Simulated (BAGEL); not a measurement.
# B3LYP/6-311+G(d,p) (density fitting with qzvpp-jkfit) run of PF3 (phosphorus trifluoride)

Aim: the energy change on altering one bond length of PF3 (phosphorus trifluoride) at B3LYP/6-311+G** (density fitting with qzvpp-jkfit), from 2 runs. 

The calculation is run with BAGEL 1.2.2.

8 further runs of the same task are left out: 2 that didn't finish, 6 set aside as unsound or not needed.

**Measured values to compare with.**

NIST CCCBDB quotes, for the gas: dipole moment 1.03 D.

The results are compared with them further down.

**1. Starting point**

PF3: 4 atoms, total charge 0, spin state singlet. SMILES: `FP(F)F`. The shape is that of a PBE0-D4/def2-TZVP optimisation.

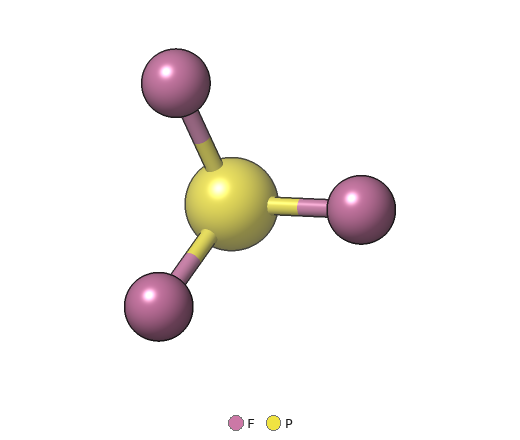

The structure, seen from a chosen angle (fluorine pink, phosphorus yellow).

**2. The energy at B3LYP/6-311+G(d,p) (density fitting with qzvpp-jkfit)**

File calc.json:

```json
{ "bagel" : [

{
  "title" : "molecule",
  "basis" : "6-311+gss.json",
  "df_basis" : "qzvpp-jkfit",
  "angstrom" : "true",
  "geometry" : [
    { "atom" : "F", "xyz" : [    0.834400,   -0.663200,    0.874500 ] },
    { "atom" : "P", "xyz" : [   -0.297500,    0.314600,    0.392300 ] },
    { "atom" : "F", "xyz" : [   -1.061900,   -0.696500,   -0.536900 ] },
    { "atom" : "F", "xyz" : [    0.525000,    1.045200,   -0.730000 ] }
  ]
},
{ "title" : "ks", "xc_func" : "b3lyp" },
{ "title" : "print", "file" : "orbitals.molden", "orbitals" : "true" }

]}
```

The basis set 6-311+G** is read from a file made from the Basis Set Exchange's data (not shown).

On the command line:

```sh
$ BAGEL_NUM_THREADS=1 BAGEL calc.json > calc.out
```

What it wrote:

```text
* using 1 threads per process

  ===============================================================
  ===============================================================

  *** Geometry ***

  { "atom" : "F", "xyz" : [      1.576787,     -1.253266,      1.652565 ] },
  { "atom" : "P", "xyz" : [     -0.562194,      0.594508,      0.741340 ] },
  { "atom" : "F", "xyz" : [     -2.006700,     -1.316194,     -1.014594 ] },
  { "atom" : "F", "xyz" : [      0.992106,      1.975142,     -1.379500 ] },

  Number of auxiliary basis functions:      359

  Since a DF basis is specified, we compute 2- and 3-index integrals:
    o Being stored without compression. Storage requirement is 0.026 GB

  Number of basis functions:       96
  Number of electrons      :       42

    * METHOD: MOLECULE                             0.31

  *** Kohn-Sham DFT ***

    * Removing 5809 points whose weight is below 1.00e-10
    * Grid points: 53815

  === Nuclear Repulsion ===
   190.7620925007

       - DIIS with orbital gradients will be used.

  === KS iteration (b3lyp / 6-311+gss.json) ===
      0       -551.71079761          0.39169572           0.52
      1       -490.89725950          0.45987862           0.51
      2       -560.98298427          0.29644055           0.47
      3       -627.04174424          0.19092561           0.47
      4       -640.64328738          0.04314028           0.51
      5       -641.07971494          0.00442137           0.49
      6       -641.07855081          0.00511673           0.49
      7       -641.08486683          0.00147925           0.48
      8       -641.08543284          0.00006945           0.51
      9       -641.08543380          0.00002880           0.52
     10       -641.08543389          0.00002377           0.51
     11       -641.08543403          0.00000128           0.52
     12       -641.08543403          0.00000059           0.51
     13       -641.08543403          0.00000045           0.31
     14       -641.08543403          0.00000024           0.29
     15       -641.08543403          0.00000003           0.33
     16       -641.08543403          0.00000001           0.29
    * SCF iteration converged.

    * Permanent dipole moment:
           (    0.279760,    -0.295987,    -0.369144) a.u.

    * METHOD: KS                                   8.20

    * METHOD: PRINT                                0.02

  ===============================================================
```

Run time: 9 s. Hardware: 1 thread of Intel Xeon Platinum 8259CL at 2.50GHz (Skylake/Cascade Lake), shared host; peak memory 0.27 GiB.

**3. The distorted shape, same level**

File job.json:

```json
{ "bagel" : [

{
  "title" : "molecule",
  "basis" : "6-311+gss.json",
  "df_basis" : "qzvpp-jkfit",
  "angstrom" : "true",
  "geometry" : [
    { "atom" : "F", "xyz" : [    0.423128,   -1.028519,    1.435680 ] },
    { "atom" : "P", "xyz" : [   -0.708772,   -0.050719,    0.953480 ] },
    { "atom" : "F", "xyz" : [   -1.473172,   -1.061819,    0.024280 ] },
    { "atom" : "F", "xyz" : [    0.525000,    1.045200,   -0.730000 ] }
  ]
},
{ "title" : "ks", "xc_func" : "b3lyp" },
{ "title" : "print", "file" : "orbitals.molden", "orbitals" : "true" }

]}
```

The basis set 6-311+G** is read from a file made from the Basis Set Exchange's data (not shown).

On the command line:

```sh
$ BAGEL_NUM_THREADS=1 BAGEL job.json > job.out
```

What it wrote:

```text
* using 1 threads per process

  ===============================================================
  ===============================================================

  *** Geometry ***

  { "atom" : "F", "xyz" : [      0.799596,     -1.943619,      2.713042 ] },
  { "atom" : "P", "xyz" : [     -1.339385,     -0.095845,      1.801816 ] },
  { "atom" : "F", "xyz" : [     -2.783892,     -2.006547,      0.045883 ] },
  { "atom" : "F", "xyz" : [      0.992106,      1.975142,     -1.379500 ] },

  Number of auxiliary basis functions:      359

  Since a DF basis is specified, we compute 2- and 3-index integrals:
    o Being stored without compression. Storage requirement is 0.026 GB

  Number of basis functions:       96
  Number of electrons      :       42

    * METHOD: MOLECULE                             0.19

  *** Kohn-Sham DFT ***

    * Removing 5044 points whose weight is below 1.00e-10
    * Grid points: 54580

  === Nuclear Repulsion ===
   167.9211583781

       - DIIS with orbital gradients will be used.

  === KS iteration (b3lyp / 6-311+gss.json) ===
      0       -539.19482575          0.37952888           0.48
      1       -423.82421014          0.20001138           0.52
      2       -563.12188958          0.29077605           0.49
      3       -593.62947446          0.18708859           0.44
      4       -635.99696257          0.11625998           0.34
      5       -608.22136028          0.12352120           0.29
      6       -639.12608148          0.07768382           0.42
      7       -638.51263559          0.09438806           0.30
      8       -640.62428362          0.02770031           0.35
      9       -640.80684553          0.02073205           0.48
     10       -640.98354906          0.00699132           0.46
     11       -640.98999177          0.00450311           0.31
     12       -640.99741179          0.00096128           0.44
     13       -640.99767567          0.00040611           0.34
     14       -640.99771642          0.00019522           0.30
     15       -640.99772796          0.00004390           0.32
     16       -640.99772839          0.00002023           0.30
     17       -640.99772850          0.00000728           0.37
     18       -640.99772853          0.00000064           0.51
     19       -640.99772853          0.00000088           0.40
     20       -640.99772853          0.00000027           0.39
     21       -640.99772853          0.00000006           0.30
     22       -640.99772853          0.00000001           0.35
     23       -640.99772853          0.00000001           0.46
     24       -640.99772853          0.00000000           0.42
    * SCF iteration converged.

    * Permanent dipole moment:
           (    1.136449,     0.528301,    -1.539578) a.u.

    * METHOD: KS                                  10.25

    * METHOD: PRINT                                0.02

  ===============================================================
```

It took 11 s on 1 thread of Intel Xeon Platinum 8259CL at 2.50GHz (Skylake/Cascade Lake), shared host; peak memory 0.27 GiB.

**4. Summary of results**

At B3LYP/6-311+G** (density fitting with qzvpp-jkfit):

| quantity | value |
| --- | --- |
| first shape: total energy | -641.08543 Eh |
| first shape: dipole moment | 1.40 D |
| first shape: HOMO energy | -9.30 eV |
| first shape: LUMO energy | -0.85 eV |
| first shape: HOMO–LUMO gap | 8.45 eV |
| distorted shape: total energy | -640.99773 Eh |
| distorted shape: dipole moment | 5.05 D |
| distorted shape: HOMO energy | -9.16 eV |
| distorted shape: LUMO energy | -4.38 eV |
| distorted shape: HOMO–LUMO gap | 4.78 eV |
| energy change with the P2–F4 bond stretched from 1.572 to 2.357 Å | 2.387 eV |

With the P2–F4 bond stretched from 1.572 to 2.357 Å the energy rises by 2.39 eV (55 kcal/mol). The first shape isn't relaxed at this level, so the change isn't measured from a minimum. The measured dipole moment is 1.03 D (NIST CCCBDB); the computed value is 0.37 D (36 %) too high.
